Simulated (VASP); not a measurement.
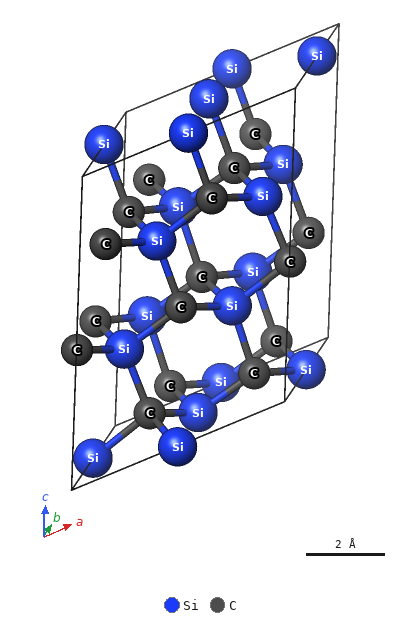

*The input geometry (ball-and-stick view of the reduced cell, seen slightly off an axis). An atom can appear more than once, as a periodic image.*

Near neighbours in the periodic cell (some may lie outside the picture): Si has 4 C at 1.78 to 1.99 Å; C has 3 Si at 1.83 to 1.96 Å; C has 4 Si at 1.78 to 1.99 Å.

**Run report: Si11C12, geometry relaxation (part 1 of 6)**

- system: Si11C12 (defect cell, 23 atoms in the cell)
- method: Kohn-Sham DFT of a periodic cell, PBEsol, VASP PAW PBE potentials, recommended, spin-polarised (VASP 6.6.1)

The structure derives from an entry of the Crystallography Open Database. It belongs to a series of runs on one base structure; here: atoms moved at random by about 0.05 A.

OSZICAR:
```
N       E                     dE             d eps       ncg     rms          rms(c)
DAV:   1     0.259100251094E+03    0.25910E+03   -0.38966E+04  2368   0.125E+03
DAV:   2    -0.166832017051E+03   -0.42593E+03   -0.40848E+03  3092   0.230E+02
DAV:   3    -0.193326092878E+03   -0.26494E+02   -0.26207E+02  2824   0.575E+01
DAV:   4    -0.193961720527E+03   -0.63563E+00   -0.63389E+00  2912   0.969E+00
DAV:   5    -0.193978711845E+03   -0.16991E-01   -0.16979E-01  2840   0.158E+00    0.286E+01
DAV:   6    -0.176939016778E+03    0.17040E+02   -0.57348E+01  2661   0.226E+01    0.132E+01
DAV:   7    -0.176245072408E+03    0.69394E+00   -0.63158E+00  2776   0.828E+00    0.587E+00
DAV:   8    -0.176122379709E+03    0.12269E+00   -0.71724E-01  2770   0.339E+00    0.238E+00
DAV:   9    -0.176114855545E+03    0.75242E-02   -0.14646E-01  2760   0.158E+00    0.741E-01
DAV:  10    -0.176112507171E+03    0.23484E-02   -0.21236E-02  2845   0.626E-01    0.336E-01
DAV:  11    -0.176112821056E+03   -0.31389E-03   -0.81354E-03  2832   0.335E-01    0.191E-01
DAV:  12    -0.176112781124E+03    0.39932E-04   -0.89033E-04  2994   0.119E-01    0.109E-01
DAV:  13    -0.176112808332E+03   -0.27209E-04   -0.36539E-04  2896   0.736E-02    0.415E-02
DAV:  14    -0.176112814679E+03   -0.63466E-05   -0.73562E-05  2738   0.336E-02
   1 F= -.17611281E+03 E0= -.17611159E+03  d E =-.176113E+03  mag=     2.0000
       N       E                     dE             d eps       ncg     rms          rms(c)
DAV:   1    -0.176724170686E+03   -0.61136E+00   -0.20572E+02  2363   0.611E+01    0.506E+00
DAV:   2    -0.177058000902E+03   -0.33383E+00   -0.56702E+00  2816   0.933E+00    0.230E+00
DAV:   3    -0.176952151815E+03    0.10585E+00   -0.24545E-01  2800   0.212E+00    0.144E+00
DAV:   4    -0.176920662606E+03    0.31489E-01   -0.14770E-01  2749   0.148E+00    0.529E-01
DAV:   5    -0.176923402971E+03   -0.27404E-02   -0.27744E-02  2776   0.677E-01    0.323E-01
DAV:   6    -0.176923676973E+03   -0.27400E-03   -0.24468E-03  2800   0.204E-01    0.148E-01
DAV:   7    -0.176923664319E+03    0.12654E-04   -0.30210E-04  3064   0.715E-02    0.755E-02
DAV:   8    -0.176923655459E+03    0.88608E-05   -0.93019E-05  2708   0.378E-02
   2 F= -.17692366E+03 E0= -.17692337E+03  d E =-.810841E+00  mag=     2.0000
       N       E                     dE             d eps       ncg     rms          rms(c)
DAV:   1    -0.177091826504E+03   -0.16816E+00   -0.18541E+01  2376   0.185E+01    0.128E+00
DAV:   2    -0.177113208271E+03   -0.21382E-01   -0.42814E-01  2920   0.252E+00    0.652E-01
DAV:   3    -0.177103699598E+03    0.95087E-02   -0.21244E-02  2776   0.635E-01    0.364E-01
DAV:   4    -0.177101929950E+03    0.17696E-02   -0.12120E-02  2760   0.420E-01    0.164E-01
DAV:   5    -0.177102159526E+03   -0.22958E-03   -0.19031E-03  2744   0.189E-01    0.997E-02
DAV:   6    -0.177102175660E+03   -0.16134E-04   -0.17781E-04  2848   0.549E-02    0.448E-02
DAV:   7    -0.177102175534E+03    0.12567E-06   -0.28965E-05  1854   0.239E-02
   3 F= -.17710218E+03 E0= -.17710145E+03  d E =-.989361E+00  mag=     2.0000
       N       E                     dE             d eps       ncg     rms          rms(c)
DAV:   1    -0.177328845625E+03   -0.22667E+00   -0.32662E+01  2368   0.237E+01    0.142E+00
DAV:   2    -0.177346737737E+03   -0.17892E-01   -0.44154E-01  2768   0.262E+00    0.700E-01
DAV:   3    -0.177339153730E+03    0.75840E-02   -0.30513E-02  2800   0.775E-01    0.358E-01
DAV:   4    -0.177339610592E+03   -0.45686E-03   -0.11348E-02  2738   0.430E-01    0.194E-01
DAV:   5    -0.177339893733E+03   -0.28314E-03   -0.12011E-03  2720   0.170E-01    0.105E-01
DAV:   6    -0.177339906532E+03   -0.12799E-04   -0.13281E-04  2936   0.455E-02    0.547E-02
DAV:   7    -0.177339916062E+03   -0.95303E-05   -0.24159E-05  1737   0.232E-02
   4 F= -.17733992E+03 E0= -.17733989E+03  d E =-.237741E+00  mag=     2.0000
       N       E                     dE             d eps       ncg     rms          rms(c)
DAV:   1    -0.177380305562E+03   -0.40399E-01   -0.13451E+01  2368   0.152E+01    0.919E-01
DAV:   2    -0.177387246356E+03   -0.69408E-02   -0.17706E-01  2765   0.167E+00    0.452E-01
DAV:   3    -0.177384299860E+03    0.29465E-02   -0.13788E-02  2792   0.518E-01    0.239E-01
DAV:   4    -0.177384536812E+03   -0.23695E-03   -0.44292E-03  2722   0.270E-01    0.136E-01
DAV:   5    -0.177384655592E+03   -0.11878E-03   -0.49946E-04  2736   0.107E-01    0.716E-02
DAV:   6    -0.177384663107E+03   -0.75154E-05   -0.38325E-05  2482   0.282E-02
   5 F= -.17738466E+03 E0= -.17738465E+03  d E =-.282488E+00  mag=     2.0000
       N       E                     dE             d eps       ncg     rms          rms(c)
DAV:   1    -0.177489607236E+03   -0.10495E+00   -0.34614E+01  2448   0.238E+01    0.158E+00
DAV:   2    -0.177519359701E+03   -0.29752E-01   -0.57813E-01  2760   0.307E+00    0.811E-01
DAV:   3    -0.177510245599E+03    0.91141E-02   -0.47343E-02  2784   0.959E-01    0.404E-01
DAV:   4    -0.177511082181E+03   -0.83658E-03   -0.16415E-02  2776   0.515E-01    0.231E-01
DAV:   5    -0.177511225829E+03   -0.14365E-03   -0.17932E-03  2760   0.194E-01    0.134E-01
DAV:   6    -0.177511293491E+03   -0.67663E-04   -0.35935E-04  2896   0.823E-02    0.643E-02
DAV:   7    -0.177511308512E+03   -0.15021E-04   -0.60060E-05  2511   0.317E-02    0.252E-02
DAV:   8    -0.177511307440E+03    0.10724E-05   -0.11344E-05  1494   0.149E-02
   6 F= -.17751131E+03 E0= -.17751130E+03  d E =-.126644E+00  mag=     2.0000
       N       E                     dE             d eps       ncg     rms          rms(c)
DAV:   1    -0.177511311051E+03   -0.25384E-05   -0.72501E-04  2456   0.109E-01    0.764E-03
DAV:   2    -0.177511311921E+03   -0.87009E-06   -0.13843E-05  1585   0.150E-02
   7 F= -.17751131E+03 E0= -.17751130E+03  d E =-.126649E+00  mag=     2.0000
       N       E                     dE             d eps       ncg     rms          rms(c)
DAV:   1    -0.177538396622E+03   -0.27086E-01   -0.66672E+00  2360   0.110E+01    0.683E-01
DAV:   2    -0.177543740348E+03   -0.53437E-02   -0.11730E-01  2864   0.134E+00    0.338E-01
DAV:   3    -0.177541062800E+03    0.26775E-02   -0.77587E-03  2752   0.386E-01    0.163E-01
DAV:   4    -0.177540852808E+03    0.20999E-03   -0.33843E-03  2784   0.226E-01    0.900E-02
DAV:   5    -0.177540888080E+03   -0.35271E-04   -0.41853E-04  2760   0.907E-02    0.529E-02
DAV:   6    -0.177540895476E+03   -0.73966E-05   -0.74556E-05  2722   0.370E-02
   8 F= -.17754090E+03 E0= -.17754089E+03  d E =-.295836E-01  mag=     2.0000
       N       E                     dE             d eps       ncg     rms          rms(c)
DAV:   1    -0.177540899267E+03   -0.11188E-04   -0.16048E-03  2456   0.172E-01    0.137E-02
DAV:   2    -0.177540897176E+03    0.20916E-05   -0.26790E-05  2144   0.217E-02
   9 F= -.17754090E+03 E0= -.17754089E+03  d E =-.295853E-01  mag=     2.0000
       N       E                     dE             d eps       ncg     rms          rms(c)
DAV:   1    -0.177551018621E+03   -0.10119E-01   -0.12327E+00  2369   0.489E+00    0.280E-01
DAV:   2    -0.177552227071E+03   -0.12085E-02   -0.21862E-02  2960   0.574E-01    0.153E-01
DAV:   3    -0.177551868272E+03    0.35880E-03   -0.11437E-03  2872   0.151E-01    0.812E-02
DAV:   4    -0.177551823839E+03    0.44433E-04   -0.57509E-04  2824   0.934E-02    0.365E-02
DAV:   5    -0.177551827702E+03   -0.38624E-05   -0.66497E-05  2437   0.379E-02
  10 F= -.17755183E+03 E0= -.17755182E+03  d E =-.109305E-01  mag=     2.0000
       N       E                     dE             d eps       ncg     rms          rms(c)
DAV:   1    -0.177551961563E+03   -0.13772E-03   -0.21290E-02  2453   0.643E-01    0.419E-02
DAV:   2    -0.177551989684E+03   -0.28121E-04   -0.40258E-04  2960   0.777E-02    0.218E-02
DAV:   3    -0.177551983187E+03    0.64977E-05   -0.17502E-05  1824   0.208E-02
  11 F= -.17755198E+03 E0= -.17755198E+03  d E =-.110860E-01  mag=     2.0000
       N       E                     dE             d eps       ncg     rms          rms(c)
DAV:   1    -0.177554979332E+03   -0.29896E-02   -0.48508E-01  2360   0.307E+00    0.192E-01
DAV:   2    -0.177555414349E+03   -0.43502E-03   -0.95498E-03  2872   0.386E-01    0.978E-02
DAV:   3    -0.177555253722E+03    0.16063E-03   -0.66601E-04  2832   0.109E-01    0.522E-02
DAV:   4    -0.177555235559E+03    0.18163E-04   -0.23603E-04  2776   0.585E-02    0.271E-02
DAV:   5    -0.177555235603E+03   -0.43830E-07   -0.28037E-05  1910   0.238E-02
  12 F= -.17755524E+03 E0= -.17755523E+03  d E =-.325242E-02  mag=     2.0000
       N       E                     dE             d eps       ncg     rms          rms(c)
DAV:   1    -0.177555236365E+03   -0.80584E-06   -0.70971E-06  1330   0.115E-02    0.656E-03
DAV:   2    -0.177555236335E+03    0.30161E-07   -0.18238E-06  1312   0.593E-03
  13 F= -.17755524E+03 E0= -.17755523E+03  d E =-.325315E-02  mag=     2.0000
       N       E                     dE             d eps       ncg     rms          rms(c)
DAV:   1    -0.177555922149E+03   -0.68578E-03   -0.12589E-01  2360   0.155E+00    0.980E-02
DAV:   2    -0.177556042477E+03   -0.12033E-03   -0.26629E-03  2896   0.203E-01    0.496E-02
DAV:   3    -0.177555992791E+03    0.49685E-04   -0.15446E-04  2784   0.549E-02    0.262E-02
DAV:   4    -0.177555985462E+03    0.73292E-05   -0.79883E-05  2519   0.336E-02
  14 F= -.17755599E+03 E0= -.17755598E+03  d E =-.749128E-03  mag=     2.0000
       N       E                     dE             d eps       ncg     rms          rms(c)
DAV:   1    -0.177555986010E+03    0.67812E-05   -0.23570E-04  2298   0.674E-02    0.631E-03
DAV:   2    -0.177555986097E+03   -0.86624E-07   -0.72585E-06  1324   0.114E-02
  15 F= -.17755599E+03 E0= -.17755598E+03  d E =-.749762E-03  mag=     2.0000
       N       E                     dE             d eps       ncg     rms          rms(c)
DAV:   1    -0.177556398185E+03   -0.41217E-03   -0.60818E-02  2360   0.109E+00    0.598E-02
DAV:   2    -0.177556444568E+03   -0.46384E-04   -0.90672E-04  2952   0.115E-01    0.313E-02
DAV:   3    -0.177556428993E+03    0.15575E-04   -0.46790E-05  2592   0.299E-02    0.167E-02
DAV:   4    -0.177556426351E+03    0.26419E-05   -0.19842E-05  1550   0.189E-02
  16 F= -.17755643E+03 E0= -.17755642E+03  d E =-.440254E-03  mag=     2.0000
```

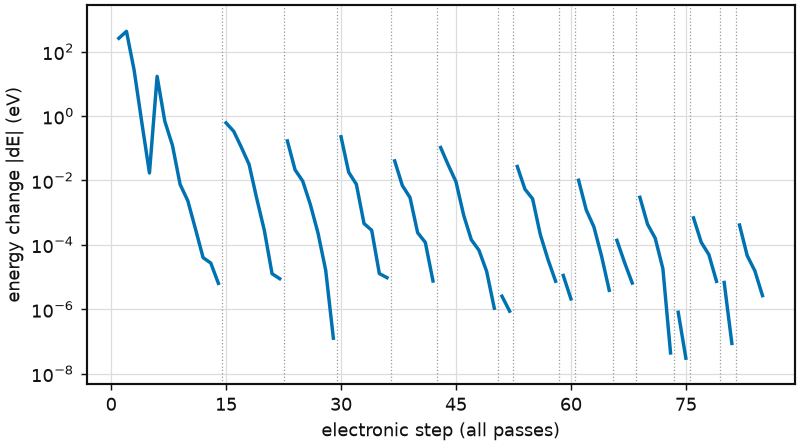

*Convergence of the self-consistent field: energy change |dE| against the electronic step. Each stretch between dotted lines is the SCF of one geometry step of a relaxation.*

The 16 ionic steps take 2 to 14 electronic steps each. The density is held fixed in the first few steps, and dE rises again when its update begins.

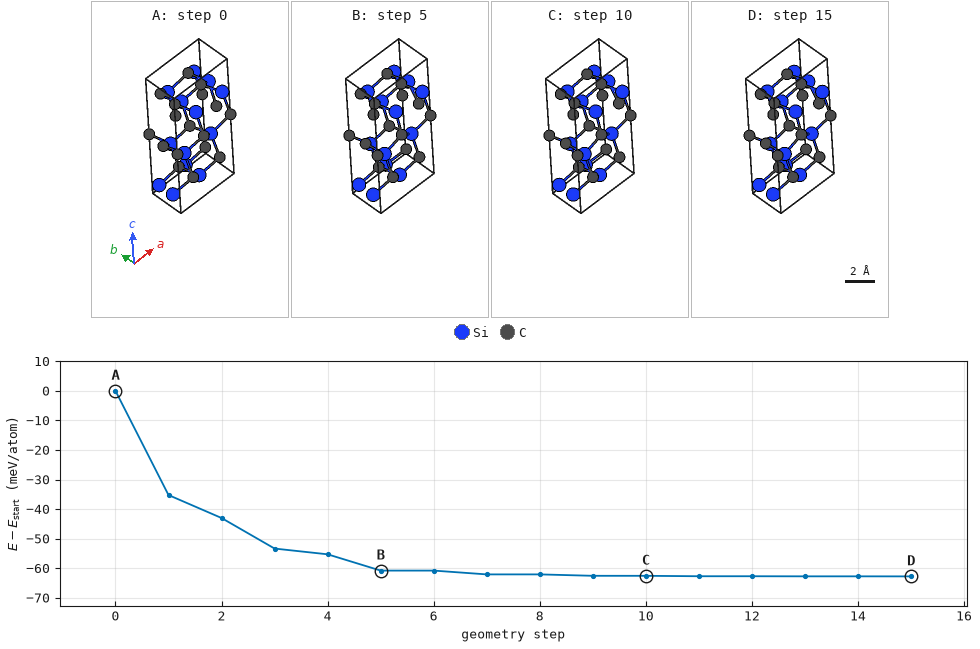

*Frames of the relaxation (ball-and-stick view of the reduced cell (origin shifted), seen slightly off an axis) above the curves, on which the letters mark them (steps are counted from 0).*

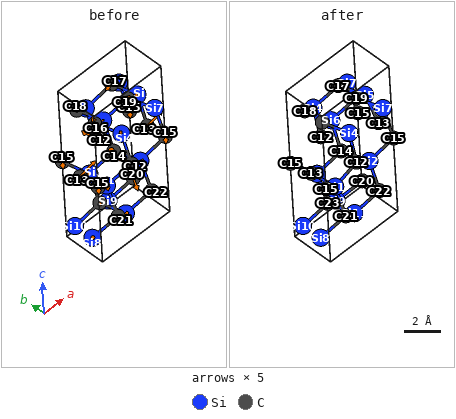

*Before (left) and after (right) the relaxation, at one scale (ball-and-stick view of the reduced cell (origin shifted), seen slightly off an axis). The orange arrows give the displacements, magnified 5 times.*

The largest move is that of C13, 0.26 Å. Largest moves by element: C 0.26 Å, Si 0.08 Å. The cell doesn't change. Among the contacts that change: Si4–C17 1.991 → 1.875 Å, Si5–C13 1.960 → 1.854 Å, Si2–C12 1.939 → 1.843 Å, Si2–C15 1.963 → 1.870 Å. Among the angles that change: C12–Si1–C13 109.8° → 93.9°, C13–Si3–C14 110.4° → 94.5°, C12–Si2–C14 108.7° → 93.8°. Over 15 geometry steps the energy falls by 62.8 meV per atom. Largest force component: 2.8 eV/Å at the start, 0.027 eV/Å at the end. (Atoms are counted from 1 in the order of the input.)

Parts of OUTCAR:
```
SYSTEM = Si11C12
   EDIFF = 1E-5
   EDIFFG = -0.03
   ENCUT = 450
   GGA = PS
   IBRION = 2
   ISIF = 2
   ISMEAR = 0
   ISPIN = 2
   ISYM = 0
   LASPH = .TRUE.
   LORBIT = 11
   LREAL = Auto
   NELM = 120
   NSW = 60
   NUPDOWN = 2
   PREC = Accurate

 ion  position               nearest neighbor table
   1  0.008  0.986  0.500-  15 1.78  12 1.85  13 1.92  21 1.95   7 3.03   4 3.03   2 3.03   3 3.05
                             5 3.06   8 3.09   9 3.10  11 3.12   3 3.12   2 3.13
   2  0.999  0.507  0.005-  14 1.85  22 1.89  12 1.94  15 1.96   1 3.03   8 3.05   3 3.05  11 3.07
                             4 3.08   6 3.09  10 3.10   7 3.11   3 3.12   1 3.13
   3  0.998  0.498  0.504-  23 1.83  13 1.87  14 1.87  15 1.96  11 3.04   1 3.05   2 3.05  10 3.07
                             9 3.07   7 3.11   6 3.12   2 3.12   1 3.12   5 3.12
   4  0.330  0.005  0.001-  16 1.84  12 1.87  18 1.90  17 1.99   1 3.03   5 3.03   7 3.05   6 3.07
                             2 3.08   6 3.09   9 3.10  10 3.11   7 3.11   5 3.13
   5  0.339  0.995  0.492-  16 1.83  19 1.85  17 1.88  13 1.96   4 3.03   7 3.06   8 3.06   1 3.06
                             6 3.07  11 3.08   9 3.09   6 3.10   7 3.11   3 3.12   4 3.13
   6  0.337  0.499  0.001-  19 1.85  18 1.89  14 1.93  16 1.93  11 3.06  10 3.06   5 3.07   8 3.07
                             4 3.07   7 3.08   7 3.09   2 3.09   4 3.09   5 3.10   3 3.12
   7  0.336  0.497  0.502-  15 1.83  17 1.85  18 1.90  19 1.91   1 3.03   4 3.05   5 3.06  10 3.07
                             9 3.07   6 3.08   6 3.09  11 3.09   2 3.11   5 3.11   4 3.11   3 3.11
   8  0.672  0.005  0.999-  20 1.83  21 1.88  22 1.90  16 1.93  11 3.01  10 3.03   2 3.05   5 3.06
                             9 3.07   6 3.07   1 3.09   9 3.10  10 3.13
   9  0.668  0.999  0.503-  21 1.84  17 1.86  20 1.89  23 1.92  11 3.06   8 3.07   7 3.07   3 3.07
                            10 3.08  10 3.09   5 3.09   1 3.10   4 3.10   8 3.10  11 3.11
  10  0.666  0.500  0.002-  18 1.86  22 1.87  20 1.90  23 1.91   8 3.03   6 3.06  11 3.06   7 3.07
                             3 3.07   9 3.08   9 3.09   2 3.10  11 3.11   4 3.11   8 3.13
  11  0.669  0.491  0.508-  23 1.87  21 1.88  19 1.94  22 1.94   8 3.01   3 3.04   6 3.06  10 3.06
                             9 3.06   2 3.07   5 3.08   7 3.09   9 3.11  10 3.11   1 3.12
  12  0.082  0.122  0.133-   1 1.85   4 1.87   2 1.94
  13  0.079  0.126  0.633-   3 1.87   1 1.92   5 1.96
  14  0.082  0.622  0.132-   2 1.85   3 1.87   6 1.93
  15  0.093  0.633  0.615-   1 1.78   7 1.83   3 1.96   2 1.96
  16  0.416  0.115  0.129-   5 1.83   4 1.84   6 1.93   8 1.93
  17  0.422  0.130  0.605-   7 1.85   9 1.86   5 1.88   4 1.99
  18  0.419  0.628  0.123-  10 1.86   6 1.89   4 1.90   7 1.90
  19  0.413  0.628  0.634-   5 1.85   6 1.85   7 1.91  11 1.94
  20  0.750  0.122  0.128-   8 1.83   9 1.89  10 1.90
  21  0.749  0.118  0.626-   9 1.84  11 1.88   8 1.88   1 1.95
  22  0.748  0.629  0.123-  10 1.87   2 1.89   8 1.90  11 1.94
  23  0.756  0.617  0.623-   3 1.83  11 1.87  10 1.91   9 1.92

IMPORTANT INFORMATION: All symmetrisations will be switched off!
NOSYMM: (Re-)initialisation of all symmetry stuff for point group C_1.

----------------------------------------------------------------------------------------

                                     Primitive cell

  volume of cell :     248.3036

  direct lattice vectors                    reciprocal lattice vectors
     0.000000000  6.537000000  6.537000000    -0.076487685  0.076487685  0.076487685
     4.358000000  0.000000000  4.358000000     0.114731528 -0.114731528  0.114731528
     4.358000000  4.358000000  0.000000000     0.114731528  0.114731528 -0.114731528

  length of vectors
     9.244714057  6.163142705  6.163142705     0.132480557  0.198720836  0.198720836

  position of ions in fractional coordinates (direct lattice)
     0.007530000  0.986326000  0.500252000
     0.998563000  0.506914000  0.004575000
     0.997976000  0.497600000  0.503987000
     0.330112000  0.005066000  0.001135000
     0.338750000  0.994873000  0.491924000
     0.336612000  0.498712000  0.000772000
     0.335531000  0.496613000  0.501799000
     0.671893000  0.005458000  0.999158000
     0.667747000  0.998977000  0.502851000
     0.666136000  0.500243000  0.002380000
     0.669463000  0.491012000  0.508427000
     0.082367000  0.121634000  0.132991000
     0.079214000  0.126237000  0.632970000
     0.081549000  0.621971000  0.131884000
     0.093054000  0.632761000  0.614755000
     0.416096000  0.114996000  0.128565000
     0.422284000  0.129657000  0.605474000
     0.419247000  0.627956000  0.123488000
     0.412937000  0.628268000  0.633628000
     0.750286000  0.122155000  0.128029000
     0.749468000  0.118426000  0.626033000
     0.748199000  0.628518000  0.123372000
     0.756048000  0.616843000  0.623299000

  ion indices of the primitive-cell ions
   primitive index   ion index
                 1           1
                 2           2
                 3           3
                 4           4
                 5           5
                 6           6
                 7           7
                 8           8
                 9           9
                10          10
                11          11
                12          12
                13          13
                14          14
                15          15
                16          16
                17          17
                18          18
                19          19
                20          20
                21          21
                22          22
                23          23

----------------------------------------------------------------------------------------

 KPOINTS: k-points

Automatic generation of k-mesh.
 Grid dimensions read from file:
 generate k-points for:    2    3    3

 Generating k-lattice:
```

The PBEsol relaxation behind this (23 atoms in its input) needed 22 min of wall time on 4 MPI ranks of Intel Xeon Platinum 8488C (Sapphire Rapids). Launch command: `mpirun -np 4 vasp_std > vasp.out`. The host was shared with other jobs.
